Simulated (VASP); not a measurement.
# ZrO₂: electron bands, by element

ZrO₂ in the cubic space group Fm3̄m; a = 5.070 Å. Computed with r²SCAN and spin–orbit coupling in VASP (7 × 7 × 7 k-points). The size of the dots shows how much of each state lies on each element, as shares of the weight projected on atoms.

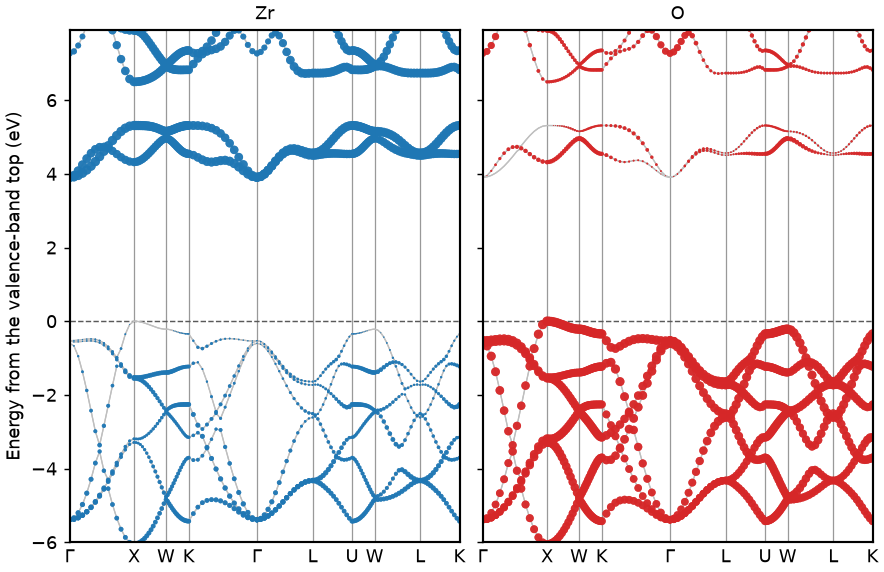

At the valence-band top, at X, nearly all of the weight lies on O. At the conduction-band bottom, at Γ, nearly all of the weight lies on Zr. Along this path the valence-band top lies at X and the conduction-band bottom at Γ. The gap between them is 3.91 eV and indirect; the smallest vertical gap is 4.32 eV, at X. Pure ZrO₂ takes this form only at high temperature.

Run time: 8.1 min on 4 MPI ranks of AMD EPYC 7R43 (Zen 3), shared host (VASP, SCF and bands, r2SCAN, spin-orbit, ZrO2, 3 atoms, k-mesh 7×7×7, cutoff 520 eV).
